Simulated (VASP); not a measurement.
## A few sheets of SrPb2N2 in VASP

Aim: model a few sheets of SrPb2N2 by a slab and find how far its highest filled level lies below the vacuum.

Calculated with VASP 6.6.1; LDA; plane waves and PAW (Pb, N, Sr_sv).

## 1. Starting point

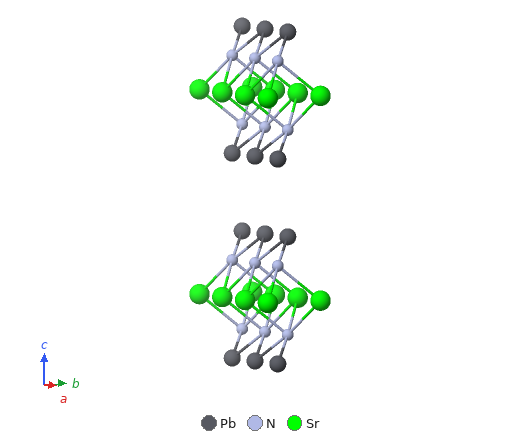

The cell as given, from the side, with the c axis up (lead dark grey, nitrogen light blue, strontium green). 3×1×1 cells are drawn. Some periodic images of atoms are drawn too.

The cell holds 10 atoms: 4 Pb, 4 N and 2 Sr. Cell: a = 3.582 Å, b = 3.582 Å, c = 30.292 Å, α = 90.0°, β = 90.0°, γ = 120.0°. It derives from SrPb2N2. a few sheets cut from a layered arrangement of the crystal. Vacuum lies along c.

Coordinates:

```xyz
10
Lattice="3.5824 0.0000 0.0000 -1.7912 3.1025 0.0000 0.0000 0.0000 30.2923" Properties=species:S:1:pos:R:3
Pb    0.0000    2.0683   22.7923
Pb    1.7912    1.0342   16.9850
Pb    0.0000    2.0683   13.3074
Pb    1.7912    1.0342    7.5000
N     1.7912    1.0342   21.5232
N     0.0000    2.0683   18.2541
N     1.7912    1.0342   12.0382
N     0.0000    2.0683    8.7691
Sr    0.0000    0.0000   19.8886
Sr    0.0000    0.0000   10.4037
```

## 2. Relaxing the slab

All atoms relax at the fixed cell.

INCAR

```
SYSTEM = SrPb2N2
PREC = Normal
ENCUT = 400
EDIFF = 1E-05
NELM = 120
ISMEAR = 0
SIGMA = 0.05
LREAL = .FALSE.
ALGO = Fast
GGA = CA
NBANDS = 38
LORBIT = 11
LWAVE = .FALSE.
LCHARG = .FALSE.
KPAR = 4
IBRION = 2
NSW = 40
ISIF = 2
EDIFFG = -0.03
POTIM = 0.4
MAXMIX = 40
IDIPOL = 3
LDIPOL = .TRUE.
DIPOL = 0.5 0.5 0.5
```

POSCAR

```
SrPb2N2
1.0
    3.5824279520      0.0000000000      0.0000000000
   -1.7912139760      3.1024736130      0.0000000000
    0.0000000000      0.0000000000     30.2923229587
Pb N Sr
4 4 2
Direct
    0.3333333330      0.6666666670      0.7524125170
    0.6666666670      0.3333333330      0.5607018820
    0.3333333330      0.6666666670      0.4392981180
    0.6666666670      0.3333333330      0.2475874830
    0.6666666670      0.3333333330      0.7105158060
    0.3333333330      0.6666666670      0.6025985930
    0.6666666670      0.3333333330      0.3974014070
    0.3333333330      0.6666666670      0.2894841940
    0.0000000000      0.0000000000      0.6565572000
    0.0000000000      0.0000000000      0.3434428000
```

KPOINTS

```
Automatic mesh
0
Gamma
9 9 1
0 0 0
```

PAW data sets: Pb, N and Sr_sv (LDA family, release 64).

Command:

```
mpirun -np 4 vasp_std
```

The program printed:

```text
[banner, memory and clock lines left out]
running    4 mpi-ranks, on    1 nodes
 distrk:  each k-point on    1 cores,    4 groups
 distr:  one band on    1 cores,    1 groups

 POSCAR found type information on POSCAR PbN Sr
 POSCAR found :  3 types and      10 ions
 LDA part: xc-table for (Slater(with rela. corr.)+CA(PZ))
 , standard interpolation
 POSCAR, INCAR and KPOINTS ok, starting setup
 FFT: planning ... GRIDC
 FFT: planning ... GRID_SOFT
 FFT: planning ... GRID
 WAVECAR not read
 entering main loop
       N       E                     dE             d eps       ncg     rms          rms(c)
DAV:   1     0.362143891598E+03    0.36214E+03   -0.20681E+04   992   0.988E+02
DAV:   2    -0.134563011674E+02   -0.37560E+03   -0.36252E+03  1182   0.251E+02
DAV:   3    -0.700956403763E+02   -0.56639E+02   -0.55618E+02  1338   0.871E+01
DAV:   4    -0.728466871249E+02   -0.27510E+01   -0.27417E+01  1328   0.197E+01
DAV:   5    -0.729949700309E+02   -0.14828E+00   -0.14824E+00  1502   0.336E+00    0.450E+01
RMM:   6    -0.606536700266E+02    0.12341E+02   -0.62045E+01   923   0.217E+01    0.323E+01
RMM:   7    -0.592236998191E+02    0.14300E+01   -0.95506E+00   938   0.102E+01    0.150E+01
RMM:   8    -0.593280182713E+02   -0.10432E+00   -0.41931E+00  1082   0.541E+00    0.481E+00
RMM:   9    -0.593230172114E+02    0.50011E-02   -0.81221E-01  1142   0.246E+00    0.198E+00
RMM:  10    -0.593150770383E+02    0.79402E-02   -0.14138E-01  1242   0.925E-01    0.185E+00
RMM:  11    -0.593106535961E+02    0.44234E-02   -0.38994E-02  1229   0.561E-01    0.904E-01
RMM:  12    -0.593113143180E+02   -0.66072E-03   -0.15329E-02  1293   0.377E-01    0.376E-01
RMM:  13    -0.593125906843E+02   -0.12764E-02   -0.71155E-03  1372   0.212E-01    0.336E-01
RMM:  14    -0.593134787764E+02   -0.88809E-03   -0.34293E-03  1322   0.139E-01    0.607E-02
RMM:  15    -0.593139266970E+02   -0.44792E-03   -0.12321E-03  1272   0.910E-02    0.489E-02
RMM:  16    -0.593142145517E+02   -0.28785E-03   -0.62024E-04  1135   0.612E-02    0.368E-02
RMM:  17    -0.593144285183E+02   -0.21397E-03   -0.33303E-04  1092   0.469E-02    0.173E-02
RMM:  18    -0.593144840325E+02   -0.55514E-04   -0.16602E-04   943   0.327E-02    0.166E-02
RMM:  19    -0.593145126887E+02   -0.28656E-04   -0.97574E-05   921   0.245E-02    0.805E-03
RMM:  20    -0.593145322206E+02   -0.19532E-04   -0.31962E-05   734   0.170E-02    0.398E-03
RMM:  21    -0.593145574548E+02   -0.25234E-04   -0.21575E-05   692   0.142E-02    0.225E-03
RMM:  22    -0.593145851716E+02   -0.27717E-04   -0.12402E-05   611   0.121E-02    0.344E-03
RMM:  23    -0.593145938902E+02   -0.87187E-05   -0.90423E-06   513   0.104E-02
   1 F= -.59314594E+02 E0= -.59314594E+02  d E =-.593146E+02
 curvature:   0.00 expect dE= 0.000E+00 dE for cont linesearch  0.000E+00
 trial: gam= 0.00000 g(F)=  0.104E-01 g(S)=  0.000E+00 ort = 0.000E+00 (trialstep = 0.100E+01)
 search vector abs. value=  0.104E-01
 bond charge predicted
       N       E                     dE             d eps       ncg     rms          rms(c)
DAV:   1    -0.593235086818E+02   -0.89235E-02   -0.26225E-01  1108   0.225E+00    0.398E-01
RMM:   2    -0.593243179039E+02   -0.80922E-03   -0.10043E-02   921   0.381E-01    0.243E-01
RMM:   3    -0.593238966031E+02    0.42130E-03   -0.19861E-03   892   0.173E-01    0.990E-02
RMM:   4    -0.593238537738E+02    0.42829E-04   -0.52432E-04   951   0.770E-02    0.419E-02
RMM:   5    -0.593238701556E+02   -0.16382E-04   -0.18702E-04  1035   0.384E-02    0.490E-02
RMM:   6    -0.593238857502E+02   -0.15595E-04   -0.45815E-05   816   0.201E-02    0.309E-02
RMM:   7    -0.593238796909E+02    0.60593E-05   -0.15869E-05   639   0.118E-02
   2 F= -.59323880E+02 E0= -.59323880E+02  d E =-.928580E-02
[... from here on, the cycles between the ionic steps are left out ...]
   3 F= -.59338375E+02 E0= -.59338375E+02  d E =-.237813E-01
   4 F= -.59346767E+02 E0= -.59346767E+02  d E =-.839201E-02
   5 F= -.59350341E+02 E0= -.59350341E+02  d E =-.119654E-01
   6 F= -.59351368E+02 E0= -.59351368E+02  d E =-.129923E-01
   7 F= -.59351952E+02 E0= -.59351952E+02  d E =-.135763E-01
   8 F= -.59353187E+02 E0= -.59353187E+02  d E =-.123589E-02
   9 F= -.59353528E+02 E0= -.59353528E+02  d E =-.157607E-02
  10 F= -.59353620E+02 E0= -.59353620E+02  d E =-.166831E-02
  11 F= -.59353714E+02 E0= -.59353714E+02  d E =-.176218E-02
  12 F= -.59354438E+02 E0= -.59354438E+02  d E =-.724799E-03
  13 F= -.59356506E+02 E0= -.59356506E+02  d E =-.279228E-02
  14 F= -.59362069E+02 E0= -.59362069E+02  d E =-.835575E-02
  15 F= -.59355854E+02 E0= -.59355854E+02  d E =-.214071E-02
  16 F= -.59356135E+02 E0= -.59356135E+02  d E =-.242128E-02
  17 F= -.59356464E+02 E0= -.59356464E+02  d E =-.329292E-03
  18 F= -.59357451E+02 E0= -.59357451E+02  d E =-.131596E-02
  19 F= -.59359345E+02 E0= -.59359345E+02  d E =-.321005E-02
  20 F= -.59362814E+02 E0= -.59362814E+02  d E =-.667935E-02
[...]
WARNING in EDDRMM: call to ZHEGV failed, returncode =   8  4     27
  21 F= -.59368636E+02 E0= -.59368636E+02  d E =-.125012E-01
  22 F= -.59373775E+02 E0= -.59373775E+02  d E =-.176399E-01
  23 F= -.59374662E+02 E0= -.59374662E+02  d E =-.886994E-03
  24 F= -.59377382E+02 E0= -.59377382E+02  d E =-.360739E-02
[...]
WARNING in EDDRMM: call to ZHEGV failed, returncode =   6  3     16
  25 F= -.59381983E+02 E0= -.59381983E+02  d E =-.820779E-02
  26 F= -.59389421E+02 E0= -.59389421E+02  d E =-.156457E-01
  27 F= -.59387099E+02 E0= -.59387099E+02  d E =-.133238E-01
  28 F= -.59391837E+02 E0= -.59391837E+02  d E =-.180621E-01
  29 F= -.59392059E+02 E0= -.59392059E+02  d E =-.182840E-01
  30 F= -.59390877E+02 E0= -.59390877E+02  d E =-.171019E-01
  31 F= -.59392021E+02 E0= -.59392021E+02  d E =-.182464E-01
[...]
WARNING in EDDRMM: call to ZHEGV failed, returncode =   6  3     15
  32 F= -.59392058E+02 E0= -.59392058E+02  d E =-.182833E-01
  33 F= -.59393889E+02 E0= -.59393889E+02  d E =-.183084E-02
  34 F= -.59396086E+02 E0= -.59396086E+02  d E =-.402782E-02
  35 F= -.59397781E+02 E0= -.59397781E+02  d E =-.169484E-02
  36 F= -.59398532E+02 E0= -.59398532E+02  d E =-.244574E-02
 curvature:  -2.44 expect dE=-0.725E-03 dE for cont linesearch -0.931E-06
 trial: gam= 0.18521 g(F)=  0.297E-03 g(S)=  0.000E+00 ort = 0.321E-04 (trialstep = 0.165E+01)
 search vector abs. value=  0.402E-03
 bond charge predicted
       N       E                     dE             d eps       ncg     rms          rms(c)
DAV:   1    -0.593986004838E+02   -0.68099E-04   -0.13167E-01   948   0.181E+00    0.178E-01
RMM:   2    -0.593992180052E+02   -0.61752E-03   -0.58137E-03   915   0.330E-01    0.275E-01
RMM:   3    -0.593987481941E+02    0.46981E-03   -0.93486E-04   912   0.133E-01    0.911E-02
RMM:   4    -0.593987593730E+02   -0.11179E-04   -0.19804E-04   952   0.588E-02    0.135E-01
RMM:   5    -0.593987338830E+02    0.25490E-04   -0.19514E-04  1002   0.453E-02    0.476E-02
RMM:   6    -0.593987604424E+02   -0.26559E-04   -0.61874E-05   862   0.257E-02    0.531E-02
RMM:   7    -0.593987725300E+02   -0.12088E-04   -0.19758E-05   615   0.164E-02    0.158E-02
RMM:   8    -0.593987728241E+02   -0.29407E-06   -0.14269E-05   581   0.125E-02
  37 F= -.59398773E+02 E0= -.59398773E+02  d E =-.241108E-03
 trial-energy change:   -0.000241  1 .order   -0.000257   -0.000500   -0.000013
 step:   1.6943(harm=  1.6943)  dis= 0.00371  next Energy=   -59.398789 (dE=-0.257E-03)
 reached required accuracy - stopping structural energy minimisation
```

The job ended after 4.3 min (4 MPI ranks of Intel Xeon 6975P-C (Granite Rapids), shared host; peak memory 1 GiB; 17 min of CPU time).

Lines that name or quote the potential files are left out of all logs, and their timing lines are given in words.

From OUTCAR (step 2):

```text
ion  position               nearest neighbor table
   1  0.333  0.667  0.752-   5 2.43   5 2.43   5 2.43   9 3.57   9 3.57   9 3.57
   2  0.667  0.333  0.561-   6 2.43   6 2.43   6 2.43   9 3.57   9 3.57   9 3.57
   3  0.333  0.667  0.439-   7 2.43   7 2.43   7 2.43  10 3.57  10 3.57  10 3.57
   4  0.667  0.333  0.248-   8 2.43   8 2.43   8 2.43  10 3.57  10 3.57  10 3.57
   5  0.667  0.333  0.711-   1 2.43   1 2.43   1 2.43   9 2.64   9 2.64   9 2.64
   6  0.333  0.667  0.603-   2 2.43   2 2.43   2 2.43   9 2.64   9 2.64   9 2.64
   7  0.667  0.333  0.397-   3 2.43   3 2.43   3 2.43  10 2.64  10 2.64  10 2.64
   8  0.333  0.667  0.289-   4 2.43   4 2.43   4 2.43  10 2.64  10 2.64  10 2.64
   9  0.000  0.000  0.657-   5 2.64   5 2.64   5 2.64   6 2.64   6 2.64   6 2.64   1 3.57   1 3.57
                             1 3.57   2 3.57   2 3.57   2 3.57
  10  0.000  0.000  0.343-   8 2.64   8 2.64   8 2.64   7 2.64   7 2.64   7 2.64   4 3.57   4 3.57
                             4 3.57   3 3.57   3 3.57   3 3.57

  LATTYP: Found a hexagonal cell.
 ALAT       =     3.5824279520
 C/A-ratio  =     8.4558080064

 Subroutine GETGRP returns: Found 12 space group operations
 (whereof 12 operations were pure point group operations)

The static configuration has the point symmetry D_3d.

 Found     12 irreducible k-points:

   k-points           NKPTS =     12   k-points in BZ     NKDIM =     12   number of bands    NBANDS=     38

   dimension x,y,z NGX =    18 NGY =   18 NGZ =  150
   dimension x,y,z NGXF=    36 NGYF=   36 NGZF=  300

   ENCUT  =  400.0 eV  29.40 Ry    5.42 a.u.   5.84  5.84 49.40*2*pi/ulx,y,z

   NELECT =      56.0000    total number of electrons

 k-points in reciprocal lattice and weights: Automatic mesh
   0.00000000  0.00000000  0.00000000       0.012
   0.11111111 -0.00000000  0.00000000       0.074
   0.22222222 -0.00000000  0.00000000       0.074
   0.33333333 -0.00000000  0.00000000       0.074
   0.44444444 -0.00000000  0.00000000       0.074
   0.11111111  0.11111111  0.00000000       0.074
   0.22222222  0.11111111  0.00000000       0.148
   0.33333333  0.11111111  0.00000000       0.148
   0.44444444  0.11111111  0.00000000       0.074
   0.22222222  0.22222222  0.00000000       0.074
   0.33333333  0.22222222  0.00000000       0.148
   0.33333333  0.33333333  0.00000000       0.025

 dipolmoment           0.000000      0.000000     -0.000000 electrons x Angstroem

 average (electrostatic) potential at core
       1 -46.5009       2 -46.4558       3 -46.4558       4 -46.5009       5 -66.8331
       6 -66.8111       7 -66.8111       8 -66.8331       9 -38.5215      10 -38.5215

 E-fermi :   0.6917

 k-point     1 :       0.0000    0.0000    0.0000
  band No.  band energies     occupation
    ...
     24      -0.3470      2.00000
     25      -0.3428      2.00000
     26      -0.3424      2.00000
     27      -0.1204      2.00000
     28       0.4718      2.00000
     29       1.2546      0.00000
     30       1.8053      0.00000
     31       1.9934      0.00000
     32       3.8131      0.00000
     33       4.6200      0.00000
    ...

 k-point     2 :       0.1111   -0.0000    0.0000
  band No.  band energies     occupation
    ...
     24      -0.4842      2.00000
     25      -0.4759      2.00000
     26      -0.4102      2.00000
     27       0.0455      2.00000
     28       0.4611      2.00000
     29       1.9095      0.00000
     30       2.1966      0.00000
     31       2.2510      0.00000
     32       4.0277      0.00000
     33       4.7656      0.00000
    ...

 k-point     3 :       0.2222   -0.0000    0.0000
  band No.  band energies     occupation
    ...
     24      -0.7583      2.00000
     25      -0.7482      2.00000
     26      -0.3925      2.00000
     27      -0.2119      2.00000
     28       0.2791      2.00000
     29       2.5215      0.00000
     30       2.8510      0.00000
     31       3.0644      0.00000
     32       3.6612      0.00000
     33       3.9764      0.00000
    ...

  Total       -5.8535894     -5.8535894     -1.7634143      0.0000000      0.0000000      0.0000000
  in kB      -27.8557401    -27.8557401     -8.3916390      0.0000000      0.0000000      0.0000000
  external PRESSURE =     -21.3677064 kB  Pullay stress =       0.0000000 kB

  energy-cutoff  :      400.00
  volume of cell :      336.68
      direct lattice vectors                 reciprocal lattice vectors
     3.582427952  0.000000000  0.000000000     0.279140296  0.161161725  0.000000000
    -1.791213976  3.102473613  0.000000000     0.000000000  0.322323450  0.000000000
     0.000000000  0.000000000 30.292322959     0.000000000  0.000000000  0.033011664

 POSITION                                       TOTAL-FORCE (eV/Angst)
 -----------------------------------------------------------------------------------
     -0.00000      2.06832     22.43063        -0.000000     -0.000000     -0.000538
      1.79121      1.03416     16.76515        -0.000000      0.000000      0.000812
     -0.00000      2.06832     13.52717         0.000000     -0.000000     -0.000812
      1.79121      1.03416      7.86169         0.000000      0.000000      0.000538
      1.79121      1.03416     21.17326        -0.000000      0.000000      0.004633
     -0.00000      2.06832     18.01917         0.000000      0.000000      0.001348
      1.79121      1.03416     12.27315        -0.000000      0.000000     -0.001348
     -0.00000      2.06832      9.11906         0.000000     -0.000000     -0.004633
      0.00000      0.00000     19.59625         0.000000      0.000000      0.003618
      0.00000      0.00000     10.69607         0.000000      0.000000     -0.003618
 -----------------------------------------------------------------------------------
    total drift:                                0.000000      0.000000     -0.000000

  FREE ENERGIE OF THE ION-ELECTRON SYSTEM (eV)
  ---------------------------------------------------
  free  energy   TOTEN  =       -59.3987728241 eV

  energy  without entropy=      -59.3987728241  energy(sigma->0) =      -59.39877282

 reached required accuracy - stopping structural energy minimisation

 vacuum level on the upper side and lower side of the slab         4.960         4.960

 total charge
# of ion       s       p       d       tot
------------------------------------------
    1        1.725   1.399   0.155   3.278
    2        1.724   1.413   0.164   3.301
    3        1.724   1.413   0.164   3.301
    4        1.725   1.399   0.155   3.278
    5        1.274   2.264   0.000   3.538
    6        1.277   2.262   0.000   3.538
    7        1.277   2.262   0.000   3.538
    8        1.274   2.264   0.000   3.538
    9        2.025   5.795   0.317   8.137
   10        2.025   5.795   0.317   8.137
--------------------------------------------------
tot         16.048  26.266   1.271  43.585

[... 3 further parts left out ...]
```

The gap is read on the k-mesh alone, so it is an upper bound where the band edges lie off the mesh. The data set Pb keeps the semicore shell frozen, which is cheaper and a little less accurate. The run keeps the 12 symmetry operations of its start, so it cannot find a distortion of lower symmetry.

Step by step (22 of 37):

```
step  energy less that of the first step (eV)  largest force (eV/Å)
   1                                   0.0000                0.2873
   3                                  -0.0238                0.2851
   4                                  -0.0322                0.1573
   6                                  -0.0368                0.1366
   8                                  -0.0386                0.0639
  10                                  -0.0390                0.0699
  11                                  -0.0391                0.0497
  13                                  -0.0419                0.1032
  15                                  -0.0413                0.1029
  16                                  -0.0415                0.1279
  18                                  -0.0429                0.1123
  20                                  -0.0482                0.0710
  22                                  -0.0592                0.1912
  23                                  -0.0601                0.1757
  25                                  -0.0674                0.1839
  27                                  -0.0725                0.1763
  28                                  -0.0772                0.1084
  30                                  -0.0763                0.1337
  32                                  -0.0775                0.1028
  34                                  -0.0815                0.1219
  35                                  -0.0832                0.0618
  37                                  -0.0842                0.0046
```

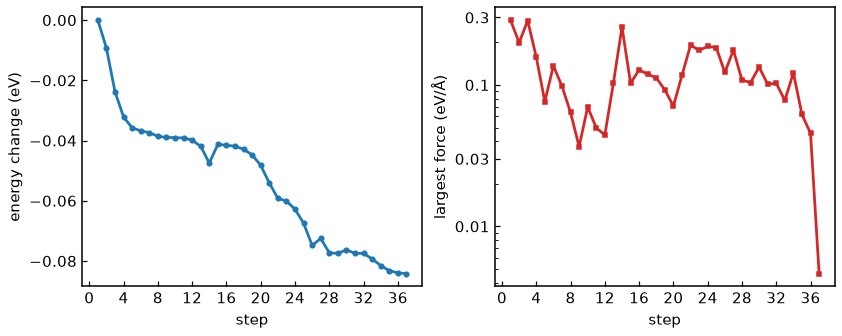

Energy and largest force along the relaxation.

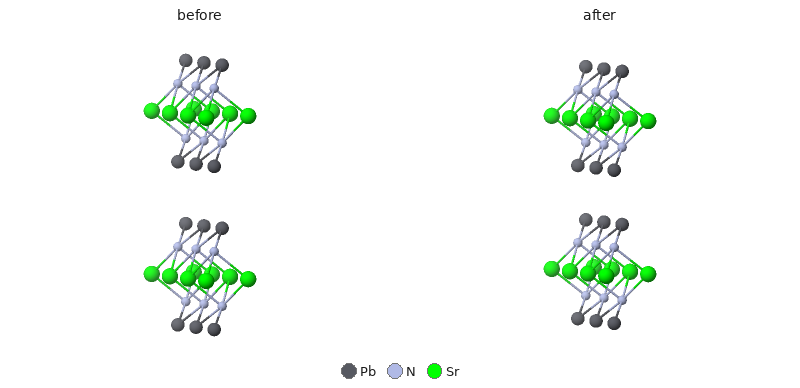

The structure before and after the relaxation, drawn at the same scale.

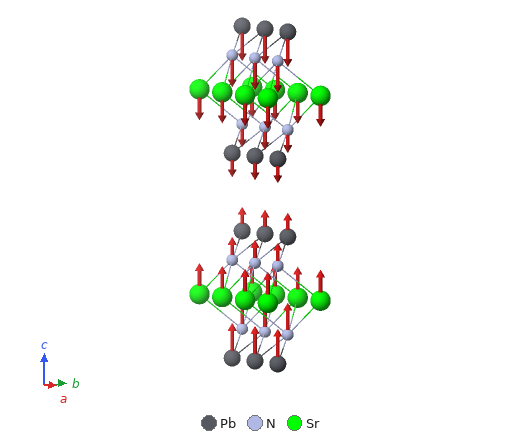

Displacements in the relaxation, exaggerated; the longest in the cell stands for 0.36 Å. 3×1×1 cells are drawn. Some periodic images of atoms are drawn too.

The atoms that moved most (Å):

```csv
atom,dx,dy,dz,length
Pb4,0.000,0.000,0.362,0.362
Pb1,0.000,0.000,-0.362,0.362
N8,0.000,0.000,0.350,0.350
N5,0.000,0.000,-0.350,0.350
Sr9,0.000,0.000,-0.292,0.292
Sr10,0.000,0.000,0.292,0.292
N7,0.000,0.000,0.235,0.235
N6,0.000,0.000,-0.235,0.235
```

The relaxed structure:

```xyz
10
Lattice="3.5824 0.0000 0.0000 -1.7912 3.1025 0.0000 0.0000 0.0000 30.2923" Properties=species:S:1:pos:R:3
Pb    0.0000    2.0683   22.4306
Pb    1.7912    1.0342   16.7651
Pb    0.0000    2.0683   13.5272
Pb    1.7912    1.0342    7.8617
N     1.7912    1.0342   21.1733
N     0.0000    2.0683   18.0192
N     1.7912    1.0342   12.2732
N     0.0000    2.0683    9.1191
Sr    0.0000    0.0000   19.5962
Sr    0.0000    0.0000   10.6961
```

This step gave:

| Item | Value |
| --- | --- |
| electronic cycles | 378 |
| electrons | 56 |
| free energy (TOTEN) | -59.3988 eV |
| Fermi energy | 0.6917 eV |
| metallic | no |
| dipole moment | 0, 0, 0 e·Å |
| gap on the k-mesh | 0.7828 eV |
| least direct gap on the k-mesh | 0.7828 eV |

The run ended after 37 ionic steps, 0.084 eV below its first step, once the forces on the free atoms met EDIFFG = -0.03.

(Part 1 of 3 ends here.)

[Lines on the potential files, build, host, timing and source positions are cut from VASP's logs without a mark.]

[Logs are printed without paths, hosts, clocks, repeated set-up lines and the standing remarks that a program may print on its own settings, such as how far it seeks lower states.]

[Hosts, paths, dates, database ids (printed as entryN), source tags and the programs' standing remarks are cut or masked in the printed files.]

[Runs that stopped without an error message from VASP are left out.]

[In band tables of VASP the shares of atoms and orbitals are scaled to a sum of 1 inside the atoms' spheres.]
